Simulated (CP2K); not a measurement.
**PBE0/TZV2P-MOLOPT-PBE0-GTH (core potential) run of SiHCl3 (trichlorosilane)**

What is the energy change on altering one bond length of SiHCl3 (trichlorosilane) at PBE0/TZV2P-MOLOPT-PBE0-GTH (core potential)? 

The calculation is run with CP2K 2026.2.

**The experiment to reproduce.**

From NIST CCCBDB, for the gas: dipole moment 0.86 D.

How close the calculation comes is told below.

### Step 1. The structure to begin with

SiHCl3: 5 atoms, total charge 0, spin state singlet. SMILES: `Cl[SiH](Cl)Cl`. Geometry: relaxed at PBE0-D4/def2-TZVP.

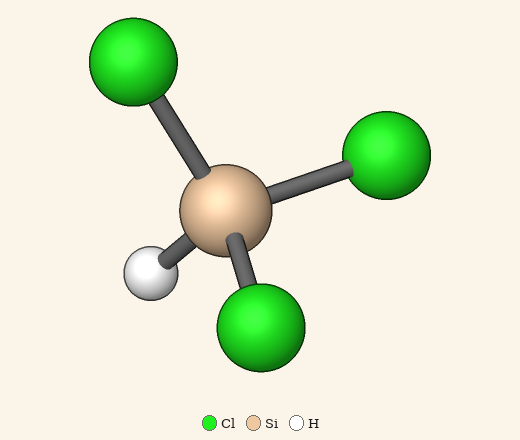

Viewed from a chosen angle; chlorine green, silicon light orange, hydrogen white.

### Step 2. The energy at PBE0/TZV2P-MOLOPT-PBE0-GTH (core potential)

mol.inp

```
&GLOBAL
  PROJECT_NAME mol
  RUN_TYPE ENERGY
  PRINT_LEVEL MEDIUM
&END GLOBAL

&FORCE_EVAL
  METHOD QS
  &DFT
    BASIS_SET_FILE_NAME BASIS_MOLOPT_UZH
    BASIS_SET_FILE_NAME BASIS_ADMM_UZH
    POTENTIAL_FILE_NAME POTENTIAL_UZH
    ! Quickstep
    &QS
      METHOD GPW
      EPS_DEFAULT 1.0E-10
    &END QS
    ! real-space grids
    &MGRID
      CUTOFF 400
      REL_CUTOFF 50
      NGRIDS 4
    &END MGRID
    ! cluster boundary conditions
    &POISSON
      PERIODIC NONE
      POISSON_SOLVER MULTIPOLE
    &END POISSON
    ! self-consistent field
    &SCF
      SCF_GUESS ATOMIC
      EPS_SCF 1.0E-06
      MAX_SCF 50
      &OT
        MINIMIZER CG
        PRECONDITIONER FULL_ALL
      &END OT
      &OUTER_SCF
        EPS_SCF 1.0E-06
        MAX_SCF 10
      &END OUTER_SCF
    &END SCF
    ! exchange and correlation
    &XC
      &XC_FUNCTIONAL
        &PBE
          SCALE_X 0.75
          SCALE_C 1.0
        &END PBE
      &END XC_FUNCTIONAL
      &HF
        FRACTION 0.25
        &SCREENING
          EPS_SCHWARZ 1.0E-09
        &END SCREENING
        &MEMORY
          MAX_MEMORY 1050
        &END MEMORY
      &END HF
    &END XC
    &AUXILIARY_DENSITY_MATRIX_METHOD
      ADMM_TYPE ADMMS
      EXCH_CORRECTION_FUNC PBEX
    &END AUXILIARY_DENSITY_MATRIX_METHOD
    ! extra output
    &PRINT
      &MOMENTS
        PERIODIC F
        REFERENCE COM
        MAX_MOMENT 1
      &END MOMENTS
      &MO_CUBES
        NLUMO 3
        NHOMO -1
        WRITE_CUBE F
      &END MO_CUBES
      &HIRSHFELD OFF
      &END HIRSHFELD
    &END PRINT
  &END DFT
  ! structure
  &SUBSYS
    &CELL
      ABC 9.8 10.1 9.6
      PERIODIC NONE
    &END CELL
    &COORD
      Cl     1.690930    -0.571430     0.891880
      Si    -0.081300    -0.012690     0.075440
      Cl     0.017700     1.933700    -0.491290
      Cl    -0.476020    -1.170520    -1.544190
      H     -1.151310    -0.179060     1.068150
    &END COORD
    &TOPOLOGY
      &CENTER_COORDINATES
      &END CENTER_COORDINATES
    &END TOPOLOGY
    &KIND Cl
      BASIS_SET ORB TZV2P-MOLOPT-PBE0-GTH-q7
      BASIS_SET AUX_FIT admm-tzp-q7
      POTENTIAL GTH-PBE0-q7
    &END KIND
    &KIND Si
      BASIS_SET ORB TZV2P-MOLOPT-PBE0-GTH-q4
      BASIS_SET AUX_FIT admm-tzp-q4
      POTENTIAL GTH-PBE0-q4
    &END KIND
    &KIND H
      BASIS_SET ORB TZV2P-MOLOPT-PBE0-GTH-q1
      BASIS_SET AUX_FIT admm-tzp-q1
      POTENTIAL GTH-PBE0-q1
    &END KIND
  &END SUBSYS
&END FORCE_EVAL
```

Launch:

```console
OMP_NUM_THREADS=1 cp2k.psmp -i mol.inp -o mol.out
```

Log (excerpt; [...] marks lines left out):

```text
CP2K| version string:                                       CP2K version 2026.2
[...]
 GLOBAL| Method name                                                        CP2K
[...]
 GLOBAL| Run type                                                         ENERGY
[...]
 DFT| Spin restricted Kohn-Sham (RKS) calculation                            RKS
 DFT| Multiplicity                                                             1
[...]
 DFT| Charge                                                                   0
[...]
 FUNCTIONAL| PBE:
 QS| Method:                                                                 GPW
[...]
 QS| Density cutoff [a.u.]:                                                200.0
[...]
 QS| Relative density cutoff [a.u.]:                                        25.0
[...]
                             - Atoms:                                          5
[...]
                             - Spherical basis functions:                    130
[...]
 Number of electrons:                                                         26
[...]
     1 OT CG       0.15E+00    3.2     0.10030363       -48.4716673435 -4.85E+01
[...]
    18 OT CG       0.11E+00    2.4     0.00000057       -49.6568316658 -1.39E-10
  *** SCF run converged in    18 steps ***
[...]
  Overlap energy of the core charge distribution:               0.00000002583635
  Self energy of the core charge distribution:               -111.93666298932891
  Core Hamiltonian energy:                                     25.84802806009110
  Hartree energy:                                              46.79821019669630
  Exchange-correlation energy:                                 -7.99381986900427
  Hartree-Fock Exchange energy:                                -2.37258709012848
  Total energy:                                               -49.65683166583788
[...]
                     Mulliken Population Analysis
 #  Atom  Element  Kind  Atomic population                           Net charge
       1     Cl       1          7.242901                             -0.242901
       2     Si       2          3.244440                              0.755560
       3     Cl       1          7.241642                             -0.241642
       4     Cl       1          7.243249                             -0.243249
       5     H        3          1.027768                             -0.027768
 # Total charge                             26.000000                  0.000000
[...]
  Dipole moment [Debye]
    X= -0.6092765E+00 Y= -0.8055781E-01 Z=  0.5699399E+00  Total=      0.8381759
[...]
 WARNING : did not converge in ot_eigensolver
 number of iterations          299  exceeded maximum
 current gradient / target gradient   1.2092885786732458E-003  /    1.0000000000000001E-005
[...]
 HOMO - LUMO gap [eV] :    9.208985
 ENERGY| Total FORCE_EVAL ( QS ) energy [hartree]            -49.656831665837885
[...]
```

Wall time 75 s (1 thread of Arm Neoverse V1, shared host); peak memory 0.89 GiB.

### Step 3. The distorted shape

molecule.xyz

```xyz
5

Cl     1.611732    -2.128501     1.345252
Si    -0.160498    -1.569761     0.528812
Cl     0.017700     1.933700    -0.491290
Cl    -0.555218    -2.727591    -1.090818
H     -1.230508    -1.736131     1.521522
```

mol.inp

```
&GLOBAL
    PROJECT mol
    RUN_TYPE ENERGY
    PRINT_LEVEL MEDIUM
&END GLOBAL
&FORCE_EVAL
    METHOD QUICKSTEP
    &DFT
        BASIS_SET_FILE_NAME BASIS_MOLOPT_UZH
        BASIS_SET_FILE_NAME BASIS_ADMM_UZH
        POTENTIAL_FILE_NAME POTENTIAL_UZH
        # Quickstep
        &QS
            METHOD GPW
            EPS_DEFAULT 1.0E-10
        &END QS
        # plane-wave cutoff in Ry
        &MGRID
            CUTOFF 400
            REL_CUTOFF 50
            NGRIDS 4
        &END MGRID
        &POISSON
            PERIODIC NONE
            POISSON_SOLVER MULTIPOLE
        &END POISSON
        # self-consistent field
        &SCF
            SCF_GUESS ATOMIC
            EPS_SCF 1.0E-06
            MAX_SCF 150
            ADDED_MOS 5
            &DIAGONALIZATION
                ALGORITHM STANDARD
            &END DIAGONALIZATION
            &MIXING
                METHOD DIRECT_P_MIXING
                ALPHA 0.4
            &END MIXING
        &END SCF
        &XC
            &XC_FUNCTIONAL
                &PBE
                    SCALE_X 0.75
                    SCALE_C 1.0
                &END PBE
            &END XC_FUNCTIONAL
            # exact exchange
            &HF
                FRACTION 0.25
                &SCREENING
                    EPS_SCHWARZ 1.0E-09
                &END SCREENING
                &MEMORY
                    MAX_MEMORY 1050
                &END MEMORY
            &END HF
        &END XC
        &AUXILIARY_DENSITY_MATRIX_METHOD
            ADMM_TYPE ADMMS
            EXCH_CORRECTION_FUNC PBEX
        &END AUXILIARY_DENSITY_MATRIX_METHOD
        # extra output
        &PRINT
            &MOMENTS
                PERIODIC F
                REFERENCE COM
                MAX_MOMENT 1
            &END MOMENTS
            &MO ON
                ENERGIES T
                OCCUPATION_NUMBERS T
                NDIGITS 6
                &EACH
                    QS_SCF 0
                &END EACH
                ADD_LAST NUMERIC
            &END MO
            &HIRSHFELD OFF
            &END HIRSHFELD
        &END PRINT
    &END DFT
    &SUBSYS
        # box in angstrom
        &CELL
            ABC 9.8 11.7 9.6
            PERIODIC NONE
        &END CELL
        &TOPOLOGY
            COORD_FILE_NAME molecule.xyz
            COORD_FILE_FORMAT XYZ
            &CENTER_COORDINATES
            &END CENTER_COORDINATES
        &END TOPOLOGY
        &KIND Cl
            BASIS_SET ORB TZV2P-MOLOPT-PBE0-GTH-q7
            BASIS_SET AUX_FIT admm-tzp-q7
            POTENTIAL GTH-PBE0-q7
        &END KIND
        &KIND Si
            BASIS_SET ORB TZV2P-MOLOPT-PBE0-GTH-q4
            BASIS_SET AUX_FIT admm-tzp-q4
            POTENTIAL GTH-PBE0-q4
        &END KIND
        &KIND H
            BASIS_SET ORB TZV2P-MOLOPT-PBE0-GTH-q1
            BASIS_SET AUX_FIT admm-tzp-q1
            POTENTIAL GTH-PBE0-q1
        &END KIND
    &END SUBSYS
&END FORCE_EVAL
```

Launch:

```console
OMP_NUM_THREADS=1 cp2k.psmp -i mol.inp > mol.out 2>&1
```

Log (excerpt; [...] marks lines left out):

```text
CP2K| version string:                                       CP2K version 2026.2
[...]
 GLOBAL| Method name                                                        CP2K
[...]
 GLOBAL| Run type                                                         ENERGY
[...]
 DFT| Spin restricted Kohn-Sham (RKS) calculation                            RKS
 DFT| Multiplicity                                                             1
[...]
 DFT| Charge                                                                   0
[...]
 FUNCTIONAL| PBE:
 QS| Method:                                                                 GPW
[...]
 QS| Density cutoff [a.u.]:                                                200.0
[...]
 QS| Relative density cutoff [a.u.]:                                        25.0
[...]
                             - Atoms:                                          5
[...]
                             - Spherical basis functions:                    130
[...]
 Number of electrons:                                                         26
[...]
     1 P_Mix/Diag. 0.40E+00    3.7     0.93938156       -48.2300739849 -4.82E+01
[...]
    21 DIIS/Diag.  0.11E-06    2.9     0.00000056       -49.4991813623 -8.88E-13
  *** SCF run converged in    21 steps ***
[...]
  Overlap energy of the core charge distribution:               0.00000002379901
  Self energy of the core charge distribution:               -111.93666298932891
  Core Hamiltonian energy:                                     25.52196995171192
  Hartree energy:                                              47.09205329359598
  Exchange-correlation energy:                                 -7.85838653783482
  Hartree-Fock Exchange energy:                                -2.31815510426904
  Total energy:                                               -49.49918136232586
[...]
  Dipole moment [Debye]
    X= -0.6268481E+00 Y= -0.6558240E+01 Z=  0.2190529E+01  Total=      6.9427566
 ENERGY| Total FORCE_EVAL ( QS ) energy [hartree]            -49.499181362325857
[...]
```

Run time: 64 s. Hardware: 1 thread of Arm Neoverse V1, shared host; peak memory 0.99 GiB.

### Step 4. Outcome

At PBE0/TZV2P-MOLOPT-PBE0-GTH (core potential):

| quantity | value |
| --- | --- |
| first shape: total energy | -49.65683 Eh |
| first shape: dipole moment | 0.84 D |
| first shape: HOMO energy | -9.38 eV |
| first shape: LUMO energy | -0.17 eV |
| first shape: HOMO–LUMO gap | 9.21 eV |
| distorted shape: total energy | -49.49918 Eh |
| distorted shape: dipole moment | 6.94 D |
| distorted shape: HOMO energy | -7.37 eV |
| distorted shape: LUMO energy | -5.20 eV |
| distorted shape: HOMO–LUMO gap | 2.17 eV |
| energy change with the Si2–Cl3 bond stretched from 2.030 to 3.653 Å | 4.290 eV |

One bond (distorted shape) is far stretched, which a spin-restricted single reference describes badly; a broken-symmetry solution may lie lower. With the Si2–Cl3 bond stretched from 2.030 to 3.653 Å the energy rises by 4.29 eV (414 kJ/mol). A restricted reference can't describe the breaking bond well at this length. Experiment gives 0.86 D for the dipole moment (NIST CCCBDB), so the computed value is 0.02 D (2.5 %) too low.
